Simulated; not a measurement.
Input of the run:

```
crystal:
  lattice:
    - [2.749142262, 0.0, 0.0]
    - [0.0, 4.9696396623, 0.0]
    - [0.0, 0.0, 26.2539987701]
  atoms:
    - { symbol: Mo, position: [0.0, 0.1593235607, 0.2884748069] }
    - { symbol: Pt, position: [0.5, 0.6785178736, 0.2861935682] }
    - { symbol: Mo, position: [0.0, 0.8368622107, 0.3690763293] }
    - { symbol: Pt, position: [0.5, 0.3355743485, 0.3720368075] }
    - { symbol: Mo, position: [0.0, 0.1644463993, 0.4583392248] }
    - { symbol: Pt, position: [0.5, 0.6661807533, 0.4568032694] }
    - { symbol: Mo, position: [0.0, 0.8355535944, 0.5416607748] }
    - { symbol: Pt, position: [0.5, 0.3338192437, 0.5431967307] }
    - { symbol: Mo, position: [0.0, 0.1631377921, 0.6309236706] }
    - { symbol: Pt, position: [0.5, 0.6644256569, 0.6279631926] }
    - { symbol: Mo, position: [0.0, 0.8406764393, 0.711525193] }
    - { symbol: Pt, position: [0.5, 0.3214821274, 0.7138064323] }
basis:
  ecutwfc: 420
kpoints:
  mp_grid: { grid: [13, 7, 1] }
  band_path:
    path: [[0.5, 0, 0], [0, 0, 0], [0, 0.5, 0], [0.5, 0.5, 0], [0, 0, 0]]
    npoints: 12
hamiltonian:
  xc: pbe
scf:
  occupations: { method: gaussian, width: 0.1 }
  n_extra_bands: 30
output:
  forces: true
  eigenvalues: true
  populations: true
  fatbands: true
  write_density: true
  write_potential: true
  elf: true
  volumetric_format: npy
efield:
  axis: 3
  dipole_correction: true
  ramp_width: 0.04
```

Command:
```bash
dft run input.yaml --threads 4 --pin off --max-ram 10240MiB --backend cpu --events-out ev --progress --plain --runs-dir out
```

What does the potential across the slab give for the work function?

The work function is 5.07 eV, the same on both faces. The two vacuum levels agree, so the slab has no net dipole along its normal. The outermost atoms are 11.2 Å apart, which leaves 15.0 Å of vacuum in a cell 26.3 Å high.

Spin-orbit coupling is left out, which matters for Pt.

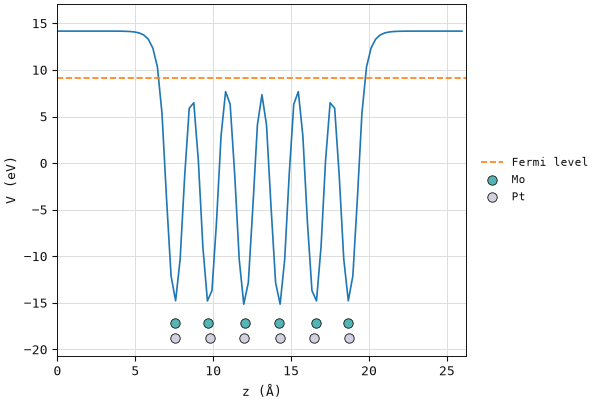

Plane-averaged electrostatic potential energy of an electron across the slab; circles at the bottom mark the heights of the atoms.

Time and hardware: the PBE single point behind this (12 atoms in its input) took 3 min on 4 threads of Arm Neoverse V1, with a peak memory of 2.4 GiB. The host was shared, and the program was a development build.
